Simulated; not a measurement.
## Single-point calculation, with input and output: C$_{2}$H$_{6}$CuN

System: C$_{2}$H$_{6}$CuN (Cu(NH3)(vinyl)).
Method: RHF/6-31G.

The geometry comes from this level: PBE-D4/def2-SVP.

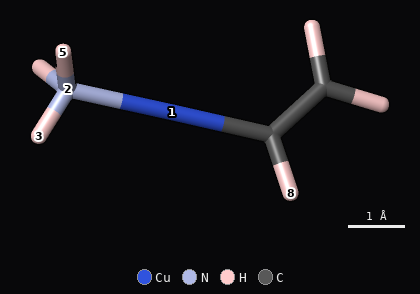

*The structure as given in the input (stick view, seen at a tilt; atoms are numbered from 1 in the order of the input). Sticks mark near contacts.*

## Input file
```yaml
crystal:
  periodic: [false, false, false]
  atoms:
    - {symbol: Cu, position_ang: [-0.082050, -0.305248, 0.396670]}
    - {symbol: N, position_ang: [-0.086937, -0.316728, 2.370487]}
    - {symbol: H, position_ang: [-0.375384, -1.230163, 2.752910]}
    - {symbol: H, position_ang: [-0.733054, 0.384599, 2.763496]}
    - {symbol: H, position_ang: [0.844190, -0.113012, 2.764546]}
    - {symbol: C, position_ang: [-0.083060, -0.307168, -1.474111]}
    - {symbol: C, position_ang: [0.202937, 0.738736, -2.284162]}
    - {symbol: H, position_ang: [-0.342476, -1.250410, -2.003994]}
    - {symbol: H, position_ang: [0.475784, 1.737336, -1.895608]}
    - {symbol: H, position_ang: [0.180040, 0.662059, -3.390224]}
basis:
  gaussian: {orbitals: 6-31G}
hamiltonian: {xc: hf}
scf: {omitted_lower_state_checks: [starts]}
output: {orbitals: {seedname: orbitals}}
```

Run as:
```bash
dft run in.yaml --threads 4 --pin off --events-out ev --progress --plain --max-ram 3916MiB
```

## What the program printed
```
Functional definition: HF
  name "HF"
  cite "Fock, Z. Phys. 61, 126 (1930) doi:10.1007/BF01340294"
  parent pbe
  exchange = exact_x
  correlation = 0
these checks for a lower state are left out or cut short: starts
861 factors; integrals over basis functions are off by at most 2.6e-4 eV
mean field evaluation 1: about -48218.9699 eV, gradient 5.8e1 eV
mean field evaluation 2: about -48218.9760 eV, gradient 5.8e1 eV
mean field evaluation 4: about -48224.5614 eV, gradient 5.5e0 eV
mean field evaluation 8: about -48224.7400 eV, gradient 3.2e-1 eV
mean field -48224.74053370 eV, -1772.2265267103 hartree, gradient 1.0e-5 eV, S^2 0.000000; 0 other end points of the search recorded, 0 dependent functions left out
reference -48224.74053370 eV, -1772.2265267103 hartree; 27, 27 occupied and 41, 41 virtual orbitals, 861 factors
Total energy: -48224.74053370 eV, -1772.2265267103 hartree
Checks for a lower state left out: starts
```

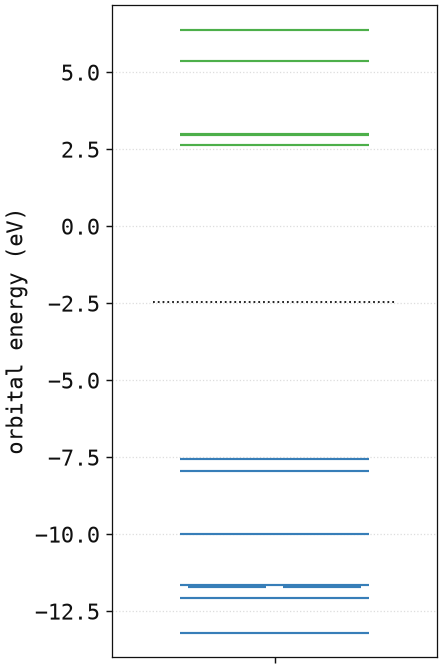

*Orbital energies near the frontier; the dotted line parts filled from empty levels, and levels within 0.02 eV of each other stand side by side.*

Highest filled −7.55 eV, lowest empty 2.64 eV, 10.19 eV apart.

## Results in brief

- outcome: converged
- total energy: −48224.7405 eV
- SCF solution under orbital rotations: stable
- HOMO: −7.55 eV
- LUMO: 2.64 eV
- hardware: 4 threads of Arm Neoverse V1, 23 GiB of memory available, shared host
- peak memory: 0.35 GiB

The run behind this (10 atoms in its input) took 0.35 s of wall time on 4 threads of Arm Neoverse V1. The machine was shared, and the program was a development build.
